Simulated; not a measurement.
## C3H4FNS: single-point calculation

System: C3H4FNS.
Method: RKS SPW92/6-31G*.

The geometry comes from this level: PBE0-D4/def2-TZVP.

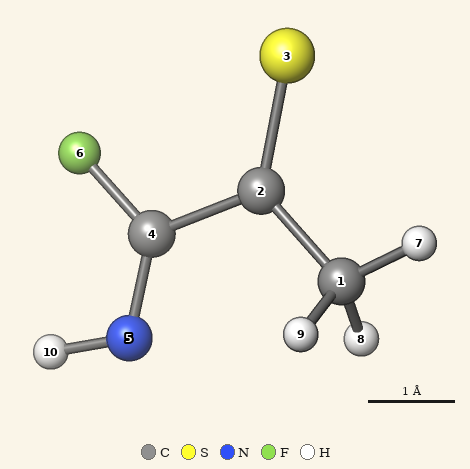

**Figure 1.** The structure (ball-and-stick view, seen at a tilt; atoms are numbered from 1 in the order of the input).

### Input file
```yaml
crystal:
  periodic: [false, false, false]
  atoms:
    - {symbol: C, position_ang: [0.278799, -0.619294, 1.197141]}
    - {symbol: C, position_ang: [0.080268, -0.724164, -0.274599]}
    - {symbol: S, position_ang: [0.173380, -2.103945, -1.108933]}
    - {symbol: C, position_ang: [-0.219133, 0.562840, -0.953717]}
    - {symbol: N, position_ang: [-0.298687, 1.647180, -0.331205]}
    - {symbol: F, position_ang: [-0.396377, 0.474255, -2.271899]}
    - {symbol: H, position_ang: [0.492637, -1.597447, 1.620376]}
    - {symbol: H, position_ang: [-0.611260, -0.189861, 1.665214]}
    - {symbol: H, position_ang: [1.094401, 0.075320, 1.416226]}
    - {symbol: H, position_ang: [-0.510929, 2.423814, -0.955603]}
basis:
  gaussian: {orbitals: "6-31G*"}
hamiltonian: {xc: {name: SPW92}}
```

Launched with:
```bash
dft run in.yaml --threads 4 --pin off --events-out ev --progress --plain --max-ram 10444MiB
```

### What the program printed
```
Functional definition: SPW92
  name "SPW92"
  cite "Dirac, Proc. Camb. Phil. Soc. 26, 376 (1930) doi:10.1017/S0305004100016108"
  cite "Slater, Phys. Rev. 81, 385 (1951) doi:10.1103/PhysRev.81.385"
  cite "Perdew & Wang, Phys. Rev. B 45, 13244 (1992) doi:10.1103/PhysRevB.45.13244"
  exchange = slater_x
  correlation = pw_c
1183 factors; their error is unknown
mean field evaluation 1: about -18109.3696 eV, gradient 7.3e1 eV
mean field evaluation 2: about -18069.1598 eV, gradient 1.4e2 eV
mean field evaluation 4: about -18120.9653 eV, gradient 1.2e1 eV
mean field evaluation 8: about -18121.2248 eV, gradient 2.3e-1 eV
mean field evaluation 16: about -18121.1426 eV, gradient 4.1e-4 eV
mean field -18121.14263505 eV, -665.9397088865 hartree, gradient 3.7e-5 eV, S^2 0.000000; 0 other end points of the search recorded, 0 dependent functions left out
reference -18121.14265932 eV, -665.9397097782 hartree; 27, 27 occupied and 75, 75 virtual orbitals, 1183 factors
Total energy: -18121.14265932 eV, -665.9397097782 hartree
```

### Key numbers

| quantity | value |
| --- | --- |
| outcome | converged |
| total energy | −18121.1427 eV |
| SCF solution under orbital rotations | stable |
| hardware | 4 threads of AMD EPYC, 23 GiB of memory available, shared host |
| peak memory | 0.14 GiB |

The run behind this (10 atoms in its input) took 0.45 s of wall time on 4 threads of AMD EPYC 7B13. The machine was shared, so the time is rough. The program was a development build.
